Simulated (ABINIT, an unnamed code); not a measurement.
# Ba2H6Os (Fm-3m): Bethe-Salpeter spectra with ABINIT, part 3 of 3

Aim: the absorption spectrum of Ba2H6Os (Fm-3m) with electron-hole interaction, and what each part of the kernel does.

ABINIT 10.8.3 and the unnamed code; LDA and many-body steps on it, plane waves. Known limits of the many-body steps: not at the basis limit; no spin polarisation; d states lean on the start; no spin-orbit coupling; coarse k mesh; bindings not settled in the k mesh.

So far. Step 8 (Dielectric constant by perturbation theory): The field response gives a mean ε∞ of 4.58, which the model screening below takes as its input. Step 10 (Empty states on the mesh, 4×4×4 mesh, 42 bands): On this mesh the gap is 1.786 eV.

**12. Empty states on the mesh, 4×4×4 mesh, 42 bands**

This step: DFT, LDA, plane waves, norm-conserving pseudopotentials.

run.abi reads:

```
acell 3*1.0 Angstrom
rprim 
  -0.000000000000 4.046207840000 4.046207840000
  4.046207840000 -0.000000000000 4.046207840000
  4.046207840000 4.046207840000 -0.000000000000
ntypat 3
znucl 56 1 76
natom 9
typat 1 1 2 2 2 2 2 2 3
xred 
  0.750000000000 0.750000000000 0.750000000000
  0.250000000000 0.250000000000 0.250000000000
  0.785917090000 0.785917090000 0.214082910000
  0.214082910000 0.785917090000 0.214082910000
  0.785917090000 0.214082910000 0.214082910000
  0.214082910000 0.214082910000 0.785917090000
  0.785917090000 0.214082910000 0.785917090000
  0.214082910000 0.785917090000 0.785917090000
  0.000000000000 0.000000000000 0.000000000000
pp_dirpath "pseudos"
pseudos "Ba.upf, H.upf, Os.upf"
ecut 33
ngkpt 4 4 4
nshiftk 1
shiftk 0.11 0.21 0.31
kptopt 3
chksymbreak 0
iscf -2
irdden 1
istwfk *1
nband 42
nbdbuf 4
tolwfr 1e-09
nstep 60
prtvol 0
indata_prefix "in"
outdata_prefix "out"
tmpdata_prefix "tmp"
```

Launch:

```bash
> OMP_NUM_THREADS=1 mpirun -n 4 abinit run.abi > log
```

Numbers of over 12 decimals in the logs are rounded to 6 here.

What it wrote:

```text
.Version 10.8.3 of ABINIT. v10.8.2 released Aug 2026.

 Symmetries : space group Fm -3 m (#225); Bravais cF (face-center cubic)
[... echo of the input left out ...]
== DATASET  1 ==================================================================
-   mpi_nproc: 4, omp_nthreads: 1 (-1 if OMP is not activated)

--- !DatasetInfo
iteration_state: {dtset: 1, }
dimensions: {natom: 9, nkpt: 64, mband: 42, nsppol: 1, nspinor: 1, nspden: 1, mpw: 8116, }
cutoff_energies: {ecut:  33.0, pawecutdg:  -1.0, }
[...]
0.39502    0.39781    0.40842    0.41047    0.42247    0.42305    0.44715    0.45976
   0.46318    0.46837    0.47399    0.47494    0.47769    0.48133    0.48511    0.50008
   0.54585    0.57580
 prteigrs : prtvol=0 or 1, do not print more k-points.

== END DATASET(S) ==============================================================
================================================================================

 -outvars: echo values of variables after computation  --------
            nband          42
             nkpt          64
          spgroup         225
 [... the other variables as echoed above ...]

 Calculation completed.
```

Numbers from this step:

* gap: 1.786 eV
* k of the valence top: 0.0275, 0.0525, 0.0775
* k of the conduction bottom: -0.4725, -0.4475, 0.0775
* least direct gap: 2.061 eV
* k points computed: 64
* lowest point of the top converged band, above the valence top: 8.467 eV

On this mesh the gap is 1.786 eV.

**13. Denser, shifted k mesh (4×4×4)**

This step: Bethe-Salpeter equation on LDA with a scissors shift, plane waves, norm-conserving pseudopotentials.

run.abi, as its differences from that of step 12:

```diff
@@ -27,10 +27,23 @@
 chksymbreak 0
-iscf -2
+istwfk *1
+occopt 1
+irdwfk 1
+optdriver 99
+bs_calctype 1
+mbpt_sciss 0.801 eV
+bs_loband 14
+nband 32
+bs_exchange_term 1
+bs_coulomb_term 21
+bs_coupling 0
+bs_algorithm 2
+bs_freq_mesh 0 9 0.05 eV
+zcut 0.15 eV
+ecuteps 3
+ecutwfn 16.5
+inclvkb 2
+mdf_epsinf 4.58
 irdden 1
-istwfk *1
-nband 42
-nbdbuf 4
-tolwfr 1e-09
-nstep 60
-prtvol 0
+bs_haydock_niter 300
+bs_haydock_tol -0.02 0
 indata_prefix "in"
```

What it wrote:

```text
.Version 10.8.3 of ABINIT. v10.8.2 released Aug 2026.

 Symmetries : space group Fm -3 m (#225); Bravais cF (face-center cubic)
[... echo of the input left out ...]
== DATASET  1 ==================================================================
-   mpi_nproc: 4, omp_nthreads: 1 (-1 if OMP is not activated)

--- !DatasetInfo
iteration_state: {dtset: 1, }
dimensions: {natom: 9, nkpt: 64, mband: 32, nsppol: 1, nspinor: 1, nspden: 1, mpw: 2870, }
cutoff_energies: {ecut:  16.5, pawecutdg:  -1.0, }
[...]
0.0500   4.1448   0.0020   3.7236   0.0012   4.0819   0.0018
   0.1000   4.1458   0.0041   3.7242   0.0024   4.0828   0.0036
[...]
0.4000   4.1663   0.0167   3.7363   0.0098   4.1010   0.0148
   0.4500   4.1722   0.0189   3.7398   0.0111   4.1062   0.0167

== END DATASET(S) ==============================================================
================================================================================

 -outvars: echo values of variables after computation  --------
           etotal      0.0000000000E+00
            nband          32
             nkpt          64
          spgroup         225
 [... the other variables as echoed above ...]

 Calculation completed.
```

Numbers from this step:

- direct gap of the transition levels: 2.862 eV
- transitions in the window: 5632
- Coulomb term of one mesh cell: 0.4378 eV

**14. Screening cutoff above the file's**

run.abi, as its differences from that of step 13:

```diff
@@ -22,6 +22,6 @@
 ecut 33
-ngkpt 4 4 4
+ngkpt 2 2 2
 nshiftk 1
-shiftk 0.11 0.21 0.31
-kptopt 3
+shiftk 0 0 0
+kptopt 1
 chksymbreak 0
@@ -33,17 +33,14 @@
 mbpt_sciss 0.801 eV
-bs_loband 14
-nband 32
+bs_loband 17
+nband 26
 bs_exchange_term 1
-bs_coulomb_term 21
+bs_coulomb_term 11
 bs_coupling 0
-bs_algorithm 2
-bs_freq_mesh 0 9 0.05 eV
+bs_algorithm 1
+bs_freq_mesh 0 6 0.05 eV
 zcut 0.15 eV
-ecuteps 3
+ecuteps 10.8
 ecutwfn 16.5
 inclvkb 2
-mdf_epsinf 4.58
-irdden 1
-bs_haydock_niter 300
-bs_haydock_tol -0.02 0
+irdscr 1
 indata_prefix "in"
```

What it wrote:

```text
.Version 10.8.3 of ABINIT. v10.8.2 released Aug 2026.

 Symmetries : space group Fm -3 m (#225); Bravais cF (face-center cubic)
[... echo of the input left out ...]
== DATASET  1 ==================================================================
-   mpi_nproc: 4, omp_nthreads: 1 (-1 if OMP is not activated)

--- !DatasetInfo
iteration_state: {dtset: 1, }
dimensions: {natom: 9, nkpt: 3, mband: 26, nsppol: 1, nspinor: 1, nspden: 1, mpw: 2884, }
cutoff_energies: {ecut:  16.5, pawecutdg:  -1.0, }
electrons: {nelect:   4.20000000E+01, charge:   0.00000000E+00, occopt:   1.00000000E+00, tsmear:   1.00000000E-02, }

 Exciton: Calculation of dielectric properties by solving the Bethe-Salpeter equation
 in frequency domain and reciprocal space on a transitions basis set.
 Based on a program developed by L. Reining, V. Olevano, F. Sottile,
 S. Albrecht, and G. Onida. Incorporated in ABINIT by M. Giantomassi.

.Using double precision arithmetic ; gwpc =  8

[... cell and pseudopotentials left out ...]
--------------------------------------------------------------------------------

 ==== K-mesh for the wavefunctions ====
 Number of points in the irreducible wedge :     3
[... list of points left out ...]
 Together with 48 symmetry operations and time-reversal symmetry
 yields     8 points in the full Brillouin Zone.

 ==== Q-mesh for the screening function ====
 Number of points in the irreducible wedge :     3
[... list of points left out ...]
 Together with 48 symmetry operations and time-reversal symmetry
 yields     8 points in the full Brillouin Zone.

 vcoul_init : cutoff-mode = AUXILIARY_FUNCTION
 q-points for optical limit:   1
     1)      0.000010    0.000020    0.000030
 setmesh: FFT mesh size selected  =    30x   30x   30
[...]
average of density, n =  0.046966
 r_s =    1.7194
 omega_plasma =   20.9048 [eV]

. Writing resonant excitonic Hamiltonian on file out_BSR; file size=   0.00 [Gb].
 Direct diagonalization of the resonant excitonic Hamiltonian, Matrix size= 200
. Using LAPACK sequential version.
 Excitonic eigenvalues in eV up to n=   32
   1.91411   1.99000   1.99008   2.12412   2.12416   2.15892   2.51831   2.51846
   2.52162   2.53316   2.54132   2.54144   2.55838   2.55870   2.58230   2.75183
   2.75187   2.76092   2.80779   2.81957   2.81962   2.93855   2.93923   2.93928
   2.94573   2.96018   2.98417   3.34893   3.34901   3.36084   3.36274   3.37691

 First excitonic eigenvalue=    1.91 [eV]
 Last  excitonic eigenvalue=    9.56 [eV]

 GW  direct gap       2.86  0.00 [eV]
 EXC direct gap       1.91  0.00 [eV]
 EXC binding energy   0.95  0.00 [eV]

 Excitonic eigenvalues up to the GW energy gap [eV]
  1 (  1.91  0.00)
  2 (  1.99  0.00)
  3 (  1.99  0.00)
[...]
20 (  2.82  0.00)
 21 (  2.82  0.00)

 Macroscopic dielectric function:
 omega [eV] <KS_RPA_nlf>  <GW_RPA_nlf>  <BSE>
   0.0000   2.6962   0.0000   2.4088   0.0000   2.6172   0.0000
   0.0500   2.6965   0.0018   2.4090   0.0010   2.6174   0.0016
   0.1000   2.6974   0.0037   2.4095   0.0020   2.6182   0.0031
[...]
0.4000   2.7158   0.0151   2.4193   0.0079   2.6340   0.0129
   0.4500   2.7212   0.0171   2.4221   0.0090   2.6385   0.0146

 Writing KS-RPA macroscopic dielectric function without local fields to file: out_RPA_NLF_MDF
 Writing GW-RPA macroscopic dielectric function without local fields to file: out_GW_NLF_MDF
 Writing EXC Macroscopic dielectric function to file: out_EXC_MDF

== END DATASET(S) ==============================================================
================================================================================

 -outvars: echo values of variables after computation  --------
           etotal      0.0000000000E+00
            nband          26
             nkpt           3
          spgroup         225
 [... the other variables as echoed above ...]

 Calculation completed.
```

The run ended normally, though the input holds a fault or crude settings.

The fault put into this input: screening cutoff above the file's.

**15. The runs together**

```
                           run   mesh  transitions  broadening (eV)  direct gap (eV)  lowest state (eV)  binding (eV)  mesh cell's term (eV)  tallest peak (eV)  height
                      excitons  2×2×2          640             0.15            2.859              1.901         0.958                  0.887               6.60    11.6
    triplet (no exchange term)  2×2×2          384             0.15            2.859              1.875         0.984                  0.887                  -       -
           beyond Tamm-Dancoff  2×2×2          384             0.15            2.859              1.900         0.959                  0.887               6.65    8.63
               model screening  2×2×2          640             0.15            2.859                  -             -                  0.876               6.65    11.6
denser, shifted k mesh (4×4×4)  4×4×4         5632             0.15            2.862                  -             -                  0.438               6.45    6.40
denser, shifted k mesh (4×4×4)  4×4×4         5632             0.15            2.862                  -             -                  0.438               6.45    6.40
```

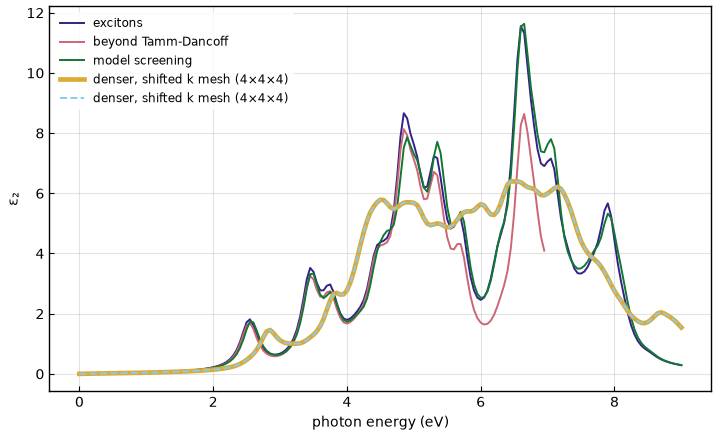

The spectra of the runs.

**16. Results**

```json
{
 "excitons": "lowest state 1.901 eV (not settled in the k mesh)",
 "triplet (no exchange term)": "lowest state 1.875 eV (not settled in the k mesh)",
 "beyond Tamm-Dancoff": "lowest state 1.900 eV (not settled in the k mesh)",
 "model screening": "tallest peak 6.7 eV",
 "denser, shifted k mesh (4×4×4)": "tallest peak 6.5 eV"
}
```

**Reading.** On the 2×2×2 mesh the lowest exciton lies at 1.901 eV, 0.958 eV below the direct gap; one cell of the mesh carries a screened Coulomb term of 0.89 eV, so this binding is not shown settled. That state is dark or weak; the first strong one lies at 2.517 eV. Bindings below are those of the lowest state. Triplet (no exchange term), against «excitons (2×2×2)»: the lowest state moves by −0.026 eV (keys changed: bs_loband, nband, bs_exchange_term and bs_freq_mesh). Triplets are dark. Beyond Tamm-Dancoff, against «excitons (2×2×2)»: the lowest state stays within 0.01 eV (keys changed: bs_loband, nband, bs_coupling and bs_freq_mesh). Model screening, against «excitons (2×2×2)»: the tallest peak goes from 6.60 eV to 6.65 eV (keys changed: bs_coulomb_term, bs_algorithm, irdscr, mdf_epsinf, irdden, bs_haydock_niter and bs_haydock_tol). Denser, shifted k mesh (4×4×4), against «model screening (2×2×2)»: the tallest peak goes from 6.65 eV to 6.45 eV (keys changed: ngkpt, shiftk, kptopt, nband, ecuteps and the band window). Denser, shifted k mesh (4×4×4), against «denser, shifted k mesh (4×4×4)»: the tallest peak stays. For «beyond Tamm-Dancoff» the program prints the energy to 0.01 eV alone, so further digits and smaller shifts mean nothing. A rigid shift treats all transitions alike. In the G0W0 table the openings from the upper filled bands to the empty bands at the same k run from +0.76 to +1.04 eV (median +1.04), where the shift is +0.80 eV, so peaks stand off by such differences. Lines within a few meV of each other can be one level split by numerical noise, or distinct levels. Screening is static and electronic alone, and only transitions inside the band window count. The 2×2×2 mesh is coarse for this cell, which bears on the long-range parts of exchange and screening. The runs have no spin polarisation. For a closed low-spin shell that is the natural state; where a d or f shell is open it is a constraint, and the gap is then not the crystal's own. With d states at the gap, one-shot GW leans hard on its start. The many-body steps are scalar-relativistic: spin-orbit coupling is not in them.

[Paths, hosts, dates, memory and timing lines, banners, echoed tables and standing remarks are left out of the program output.]

[Logs are printed without paths, hosts, clocks, repeated set-up lines and the standing remarks that a program may print on its own settings, such as how far it seeks lower states.]

[Runs of the session that timed out or met a known fault of the program may be left out.]

[Hosts, paths, dates, database ids (printed as entryN), source tags and the programs' standing remarks are cut or masked in the printed files.]

[G0W0 gaps are taken among the corrected bands and points alone; a level outside them can change the order at an edge.]

[Where the unnamed code stands beside ABINIT at settings called matched, ABINIT's density can come from a denser mesh and the files from another edition; pairs whose starting gaps differed by over 0.03 eV were left out, so agreement reads better than it is.]
